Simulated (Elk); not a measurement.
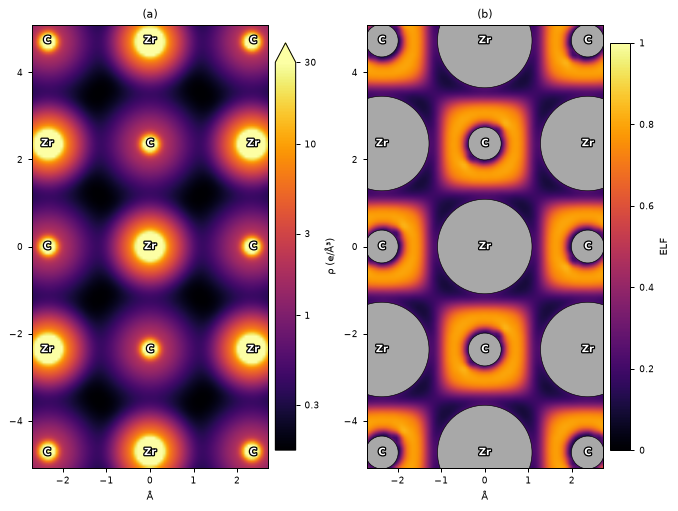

The picture shows: ZrC. (a) electron density; (b) electron localisation function on the (100) plane of the conventional cell. Grey discs cover the atomic cores in the ELF map.

Space group Fm-3m.

Theory: Kohn-Sham DFT of a periodic cell, LDA, spin-orbit coupling, APW+lo (Elk).

Q: What does the map show?

A: The section cuts through Zr and C sites.
Zr–C (2.37 Å): ρ at the midpoint is about 0.43 e/Å³; the ELF peaks at about 0.80 in the valence shell of C, 0.7 Å from its nucleus, and is about 0.25 at the midpoint; no localised pair shows between them.
Between the atoms the lowest density in this plane is 0.16 e/Å³.

Run time: the LDA band structure with spin-orbit coupling behind this (2 atoms in its input) needed 64 s on 4 threads of Arm Neoverse V2. Launch command: `OMP_NUM_THREADS=4 elk`. The host was shared, so the time is rough.
